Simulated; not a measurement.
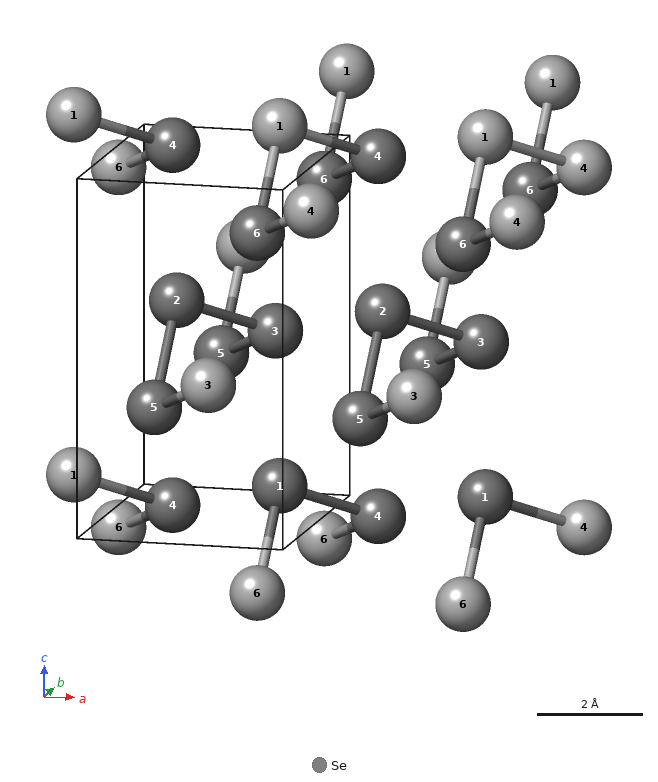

**Figure 1.** The input geometry (ball-and-stick view of the cell of the calculation, repeated 2 × 1 × 1, seen slightly off an axis; neighbours outside the cell are drawn fainter; atoms are numbered from 1 in the order of the input). Near neighbours in the crystal (not all of them lie inside the picture): Se has 2 Se at 2.44 Å.

**Se: geometry relaxation**

System: Se (6 atoms in the cell).
Method: DFT PBE+D3(BJ), scalar-relativistic, plane waves, PAW, no spin polarisation.

The structure derives from an entry of the Crystallography Open Database. It belongs to a series of runs on one base structure; here: 0 of 6 Se sites taken by O, cell and atoms relaxed. Figures and captions count atoms from 1; the log counts them from 0 in places.

Input:
```yaml
crystal:
  lattice:
    - [-2.0340734954, 3.5231186404, 0.0]
    - [0.0, 0.0, 5.1277305414]
    - [6.1022204862, 3.5231186404, 0.0]
  atoms:
    - { symbol: Se, position: [0.8763274774, 0.3333333333, 0.1236725226] }
    - { symbol: Se, position: [0.3763274774, 0.3333333333, 0.6236725226] }
    - { symbol: Se, position: [0.7473450451, 0.6666666667, 0.5] }
    - { symbol: Se, position: [0.2473450451, 0.6666666667, 0.0] }
    - { symbol: Se, position: [0.3763274775, 0.0, 0.3763274775] }
    - { symbol: Se, position: [0.8763274774, 0.0, 0.8763274774] }
basis:
  ecutwfc: 420
kpoints:
  mp_grid: { grid: [10, 10, 6] }
hamiltonian:
  xc: pbe
  dispersion: d3bj
scf:
  occupations: { method: gaussian, width: 0.01 }
output:
  forces: true
  stress: true
  eigenvalues: true
relax:
  adjacent_minimum: "off"
  f_tol: 0.015
  max_steps: 60
  cell: { stress_tol: 0.15 }
```

Machine: 1 thread of Intel Xeon (Granite Rapids), 192 GiB of memory available, shared host.

Launched with:
```bash
dft run input.yaml --threads 1 --pin off --max-ram 2560MiB --backend cpu --events-out ev --progress --plain --runs-dir out
```

Output:
```
Engine: dft, x86_64-unknown-linux-gnu
Pseudopotentials: kind: paw
Pseudopotential: Se, paw, valence charge 16, recommended cutoff 420 eV (normal), Se.paw
Functional definition: PBE
  parameter kappa = 0.804
  parameter beta = 0.06672455060314922
  exchange = pbe_x(kappa = kappa, mu = beta*pi^2/3)
  correlation = pbe_c(beta = beta)
Crystal: 6 atoms, lattice volume = 146.987 Å³
Basis set: ecut = 420 eV, 2855 PW (Γ), exchange–correlation on 60×72×96 points (8 copies of the dense FFT grid, shifted against one another)
Bands: 58, of which v1, the nominal top of the filled ones, is band 48 counted from 1 (47 counted from 0)
Symmetry: 4 space group operations
Space group: P3121 (ITA 152), of the structure as read, at distance tolerance 5.3e-5 Å
k-points: 192 of 600 (time reversal used)
Non-local potential: Se, projectors of the file, l = 0: 2, l = 1: 2, l = 2: 3, l = 3: 1
PAW form: soft (Blöchl's): semilocal exchange-correlation on the pseudo side does not see the compensation charge
PAW one-centre angular grid: Se, 590 points (default); XC on 64 Gauss nodes
Initial density: superposition of atomic densities (neutral atoms: chi_scale 0, normalization atom), corrected by the library's trained network
Initial wavefunctions: pseudopotential atomic-orbital guess
Functional: x = pbe(κ = 0.804, μ = 0.2195149727645171), c = pbe(β = 0.06672455060314922)
SCF iter   1: F=—  HF=-32816.437138 eV  |F-HF|=—  |Δ(HF+E_count)|=         —  Δρ=1.92e-3  dr2=3.73e-3  ethr=1.77e-3  ⟨swp⟩=6.5  Hψ=41603  notcnv=0  defer=1
preconditioner: auto → Resta (q_TF=auto, 2.541 Å⁻¹)  ε∞=4.1  [insulator: Δε(μ)=0.562 eV  Ē_g=10.403 eV  σ=0.010 eV  W_gap=1.00  n_scr=38 (ndim 8)  ℏωp=18.4 eV  f_vac=0.044  D(μ)=0.00/eV (n_scr^D=0)  ε∞_Penn≈4.1]
SCF iter   2: F=—  HF=-32816.437500 eV  |F-HF|=—  |Δ(HF+E_count)|=   3.63e-4  Δρ=1.09e-3  dr2=1.27e-3  ethr=3.89e-6  ⟨swp⟩=2.2  Hψ=17289  notcnv=0  defer=733
SCF iter   3: F=—  HF=-32816.438204 eV  |F-HF|=—  |Δ(HF+E_count)|=   7.04e-4  Δρ=1.51e-4  dr2=3.02e-5  ethr=1.33e-6  ⟨swp⟩=2.0  Hψ=15046  notcnv=0  defer=733
SCF iter   4: F=—  HF=-32816.438051 eV  |F-HF|=—  |Δ(HF+E_count)|=   1.53e-4  Δρ=7.65e-5  dr2=5.59e-6  ethr=3.14e-8  ⟨swp⟩=2.0  Hψ=19619  notcnv=0  defer=733
SCF iter   5: F=—  HF=-32816.438061 eV  |F-HF|=—  |Δ(HF+E_count)|=   9.17e-6  Δρ=1.57e-5  dr2=5.85e-7  ethr=5.83e-9  ⟨swp⟩=2.0  Hψ=13859  notcnv=0  defer=733
SCF iter   6: F=-32816.438061 eV  HF=-32816.438061 eV  |F-HF|=2.24e-8  |Δ(HF+E_count)|=   3.51e-7  Δρ=5.01e-6  dr2=4.80e-8  ethr=1.04e-10  ⟨swp⟩=8.3  Hψ=48826  notcnv=0
SCF 1 converged in 6 iterations: F = -32816.438061 eV  dr2 = 4.80e-8
  greatest PAW one-centre occupation: 1.000 electrons in one spin orbital (limit 2), on the Se atom at site 1 (counted from 0), in its partial waves of l = 2
relax step   1: F+E_penalty+E_count = -32816.43806102 eV  Δ(F+E_penalty+E_count) = +0.000e0 eV  max|allowed force component| = 2.549e-3 eV/Å  Δτ_max = 0.0000 Å  P = -0.006 GPa  Ω = 146.987 Å³  (6 SCF iters, dr2 threshold 1.00e-7 eV, accepted)
Initial density: handed on by an earlier stage of this run
Initial wavefunctions: pseudopotential atomic-orbital guess (no wavefunctions were taken with the density)
iter 1 solved again at ethr=8.23e-8 eV; its pass at ethr=3.10e-3 eV (dr2=7.90e-5 eV) is discarded
SCF iter   1: F=—  HF=-32816.438213 eV  |F-HF|=—  |Δ(HF+E_count)|=         —  Δρ=4.97e-6  dr2=4.70e-8  ethr=8.23e-8  ⟨swp⟩=3.0  Hψ=69285  notcnv=0
preconditioner: auto → Resta (q_TF=auto, 2.541 Å⁻¹)  ε∞=4.1  [insulator: Δε(μ)=0.566 eV  Ē_g=10.396 eV  σ=0.010 eV  W_gap=1.00  n_scr=38 (ndim 8)  ℏωp=18.4 eV  f_vac=0.042  D(μ)=0.00/eV (n_scr^D=0)  ε∞_Penn≈4.1]
SCF iter   2: F=—  HF=-32816.438061 eV  |F-HF|=—  |Δ(HF+E_count)|=   1.52e-4  Δρ=3.11e-6  dr2=1.73e-8  ethr=4.89e-11  ⟨swp⟩=2.2  Hψ=20275  notcnv=0
SCF iter   3: F=—  HF=-32816.438061 eV  |F-HF|=—  |Δ(HF+E_count)|=   1.98e-8  Δρ=1.21e-6  dr2=2.99e-9  ethr=1.80e-11  ⟨swp⟩=2.0  Hψ=14592  notcnv=0
SCF iter   4: F=-32816.438061 eV  HF=-32816.438061 eV  |F-HF|=3.20e-10  |Δ(HF+E_count)|=   2.93e-9  Δρ=4.09e-7  dr2=2.80e-10  ethr=1.00e-12  ⟨swp⟩=3.1  Hψ=45648  notcnv=0
SCF 2 converged in 4 iterations: F = -32816.438061 eV  dr2 = 2.80e-10
  greatest PAW one-centre occupation: 1.000 electrons in one spin orbital (limit 2), on the Se atom at site 5 (counted from 0), in its partial waves of l = 2
relax step   2: F+E_penalty+E_count = -32816.43806104 eV  Δ(F+E_penalty+E_count) = -1.877e-8 eV  max|allowed force component| = 2.569e-3 eV/Å  Δτ_max = 0.0000 Å  P = -0.006 GPa  Ω = 146.987 Å³  stress off target by 1.81e-2 GPa  SCF on the basis re-selected at this cell (its energy is not comparable with the rows above)  (4 SCF iters)
```

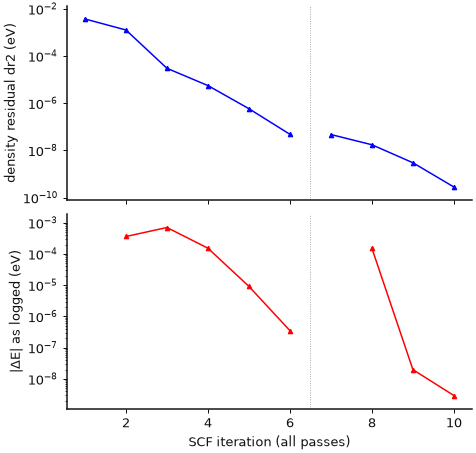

**Figure 2.** Convergence of the self-consistent field: density residual dr2 and size of the energy change against the SCF iteration. The dotted lines part the SCF passes of the relaxation: geometry steps, rejected trials and re-solves on a re-selected basis. The passes take 6 and 4 iterations.

```
basis re-selected at this cell: Δ(F+E_penalty+E_count) = -1.877e-8 eV, ΔP = -0.000 GPa vs the last step (what re-selecting the basis moved, of the pressure what is left beyond the Pulay correction that the steps carried, after the strain that the cell walked since its last selection, with what the two solves' SCF thresholds leave and, on support functions, any second-order correction that the steps lacked; it is no measure of the basis error at this ecutwfc). This SCF's stress stands 1.81e-2 GPa from its target on what of the cell is left free (relax.cell.stress_tol is 1.50e-1 GPa) and its largest allowed force component is 2.57e-3 eV/Å (relax.f_tol is 1.50e-2 eV/Å): within both
SCF converged after 4 iterations
Free energy (F): -32816.438061 eV
Harris-Foulkes:  -32816.438061 eV  (|F-HF|=3.20e-10)
Internal energy: -32816.438061 eV  (E = F + TS)
E sigma→0 (E₀):  -32816.438061 eV
Fermi energy:    8.689929 eV
--- Per-component energies (eV) ---
  E_band       = -2323.049372
  E_kinetic    = 703.162886
  E_local      = -14389.628130  (includes V_loc(G=0)·N_el)
  E_nonlocal   = -3565.796936
  E_hartree    = 7104.913238
  E_xc         = -622.389648
  E_vxc        = -585.123232  (∫ρ·V_xc dr)
  E_paw        = -11472.157916  (= ΣΔE_a)
  E_vpaw       = 1304.512528  (= ΣTr[D̂ρ^β])
  E_aug_tail   = -0.003596  (compensation charges beyond the density's cutoff)
  E_ewald      = -10572.400447
  E_disp       = -2.137511  (pairwise vdW)
  E_smearing   = -0.000000  (= −TS)
  E_closure    = -0.000000  (closes the sum)
  Σ components = -32816.438061   (vs F -32816.438061, Δ=0.00e0)
--- Forces (eV/Å), atoms counted from 1 ---
  atom   1  Se    -0.00256935    -0.00041491    -0.00066070
  atom   2  Se    -0.00256935    -0.00041491    -0.00066070
  atom   3  Se     0.00092552    -0.00160304    -0.00000000
  atom   4  Se     0.00092552    -0.00160304    -0.00000000
  atom   5  Se     0.00164399     0.00201767     0.00066070
  atom   6  Se     0.00164399     0.00201767     0.00066070
  max |Σ_I F_I| component: 5.59e-7 eV/Å
--- Stress (GPa, compression-positive) ---
       -0.017435      -0.001137       0.000211
       -0.001137      -0.016122       0.000122
        0.000212       0.000122       0.014111
  P = ⅓ Tr σ = -0.0065 GPa (-0.065 kbar)
--- Band table (eV; the first three rows and the last of 192) ---
  k-point 0: bands = ["-40.0173", "-40.0172", "-40.0168", "-40.0165", "-39.9896", "-39.9896", "-39.9855", "-39.9855", "-39.9854", "-39.9853", "-39.9480", "-39.9477", "-39.8263", "-39.8256", "-39.8217", "-39.8215", "-39.8212", "-39.8212", "-39.7829", "-39.7821", "-39.7820", "-39.7819", "-39.7804", "-39.7793", "-39.7535", "-39.7499", "-39.7328", "-39.7326", "-39.7323", "-39.7303", "-7.5838", "-6.6688", "-4.2476", "-3.5444", "-3.5443", "-3.3685", "2.9077", "3.4334", "4.5949", "4.7307", "4.8471", "4.9239", "4.9239", "6.5050", "6.5051", "6.9071", "7.3976", "7.8420", "9.8419", "9.8420", "9.8514", "10.1013", "10.4250", "12.6226", "12.8612", "14.7989", "14.7990", "15.2847"]
  k-point 1: bands = ["-40.0173", "-40.0172", "-40.0168", "-40.0165", "-39.9896", "-39.9896", "-39.9855", "-39.9855", "-39.9854", "-39.9853", "-39.9480", "-39.9477", "-39.8263", "-39.8257", "-39.8216", "-39.8215", "-39.8213", "-39.8212", "-39.7828", "-39.7821", "-39.7821", "-39.7819", "-39.7803", "-39.7794", "-39.7533", "-39.7502", "-39.7326", "-39.7326", "-39.7323", "-39.7305", "-7.5379", "-6.7559", "-4.1633", "-3.5657", "-3.5336", "-3.3814", "2.9086", "3.4997", "4.3265", "4.4720", "4.7114", "4.9648", "5.2292", "6.5880", "6.8189", "6.9301", "7.4142", "7.8343", "9.7214", "9.8277", "9.8563", "10.0958", "10.4244", "12.3511", "12.9728", "14.7189", "14.7477", "15.6155"]
  k-point 2: bands = ["-40.0171", "-40.0171", "-40.0169", "-40.0167", "-39.9896", "-39.9896", "-39.9854", "-39.9854", "-39.9854", "-39.9853", "-39.9479", "-39.9478", "-39.8261", "-39.8258", "-39.8215", "-39.8214", "-39.8213", "-39.8213", "-39.7827", "-39.7823", "-39.7820", "-39.7819", "-39.7801", "-39.7795", "-39.7527", "-39.7509", "-39.7325", "-39.7323", "-39.7321", "-39.7309", "-7.4052", "-6.9645", "-3.9713", "-3.6381", "-3.5037", "-3.4158", "2.9828", "3.6879", "3.7185", "4.3385", "4.4824", "4.8318", "5.9019", "6.7321", "6.9747", "7.1550", "7.4600", "7.6600", "9.7077", "9.8397", "9.8547", "10.0752", "10.4986", "11.6691", "13.2978", "14.3721", "14.7334", "15.6494"]
  k-point 191: bands = ["-40.0312", "-40.0312", "-39.9950", "-39.9950", "-39.9948", "-39.9948", "-39.9905", "-39.9905", "-39.9654", "-39.9654", "-39.9653", "-39.9653", "-39.8251", "-39.8251", "-39.8248", "-39.8248", "-39.8187", "-39.8187", "-39.7841", "-39.7841", "-39.7804", "-39.7804", "-39.7798", "-39.7798", "-39.7452", "-39.7452", "-39.7441", "-39.7441", "-39.7260", "-39.7260", "-5.9173", "-5.9173", "-5.6183", "-5.6183", "-2.7877", "-2.7877", "2.0596", "2.0596", "4.0185", "4.0185", "4.1510", "4.1510", "5.9760", "5.9760", "6.4574", "6.4574", "8.2958", "8.2958", "9.7037", "9.7037", "10.8818", "10.8818", "11.3275", "11.3275", "14.4240", "14.4240", "15.7818", "15.7818"]
--- Relaxed structure (1 steps of the walk, 1 accepted, 1 SCFs on fresh bases) ---
  F+E_penalty+E_count = -32816.43806104 eV   max|allowed force component| = 2.569e-3 eV/Å   (the final SCF, on the basis selected at the relaxed cell)
  cell:  # Å, volume = 146.9871 Å³
    - [-2.0340734954164463, 3.523118640390505, 0.0]
    - [0.0, 0.0, 5.1277305414]
    - [6.102220486216447, 3.5231186403715142, 0.0]
  atoms:
    - { symbol: Se, position: [0.8763274774249998, 0.3333333333166666, 0.123672522575] }
    - { symbol: Se, position: [0.37632747742499983, 0.3333333333166666, 0.6236725225749998] }
    - { symbol: Se, position: [0.7473450450999999, 0.6666666666666665, 0.4999999999999999] }
    - { symbol: Se, position: [0.24734504509999997, 0.6666666666666665, 6.938893903907228e-18] }
    - { symbol: Se, position: [0.37632747742499983, 1.666665879381431e-11, 0.376327477425] }
    - { symbol: Se, position: [0.8763274774250001, 1.666665879381431e-11, 0.8763274774249998] }
```

Trajectory as extended XYZ (Å, eV, eV/Å), 2 frames, from step=1 to step=2:
```
6
Lattice="-2.0341 3.5231 0.0000 0.0000 0.0000 5.1277 6.1022 3.5231 0.0000" Properties=species:S:1:pos:R:3:forces:R:3 step=1 energy=-32816.43806 pressure_GPa=-0.01
Se   -1.0278    3.5231    1.7092   -0.0025  -0.0004  -0.0006
Se    3.0403    3.5231    1.7092   -0.0025  -0.0004  -0.0006
Se    1.5310    4.3945    3.4185    0.0009  -0.0016   0.0000
Se   -0.5031    0.8714    3.4185    0.0009  -0.0016   0.0000
Se    1.5310    2.6517    0.0000    0.0016   0.0020   0.0006
Se    3.5650    6.1748    0.0000    0.0016   0.0020   0.0006
6
Lattice="-2.0341 3.5231 0.0000 0.0000 0.0000 5.1277 6.1022 3.5231 0.0000" Properties=species:S:1:pos:R:3:forces:R:3 step=2 energy=-32816.43806 pressure_GPa=-0.01
Se   -1.0278    3.5231    1.7092   -0.0026  -0.0004  -0.0007
Se    3.0403    3.5231    1.7092   -0.0026  -0.0004  -0.0007
Se    1.5310    4.3945    3.4185    0.0009  -0.0016   0.0000
Se   -0.5031    0.8714    3.4185    0.0009  -0.0016   0.0000
Se    1.5310    2.6517    0.0000    0.0016   0.0020   0.0007
Se    3.5650    6.1748    0.0000    0.0016   0.0020   0.0007
```

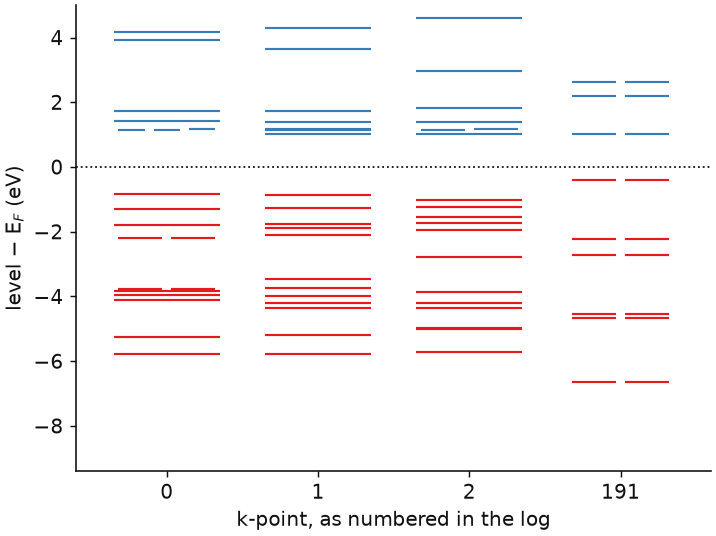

**Figure 3.** Kohn–Sham levels near the Fermi level (dotted) at the few k-points that the log prints; levels within 0.02 eV of each other stand side by side. Among these points the highest filled and lowest empty levels are 1.41 eV apart; the gap on the full mesh, 0.57 eV, has an edge at a point that isn't printed.

Key numbers:

```tsv
quantity	value
outcome	converged
space group (tolerance 0.01 Å)	P3₁21 (152)
electrons treated	96
free energy	−32816.4381 eV
Fermi energy	8.690 eV
gap on the k-point mesh	0.57 eV
pressure	−0.01 GPa
final volume	146.99 Å³
largest force (length of the vector) at the end	0.003 eV/Å
final cell	a = 4.068 Å, b = 5.128 Å, c = 7.046 Å, α = 90.00°, β = 90.00°, γ = 90.00°
wall time	2.5 min
peak memory	1.2 GiB
```
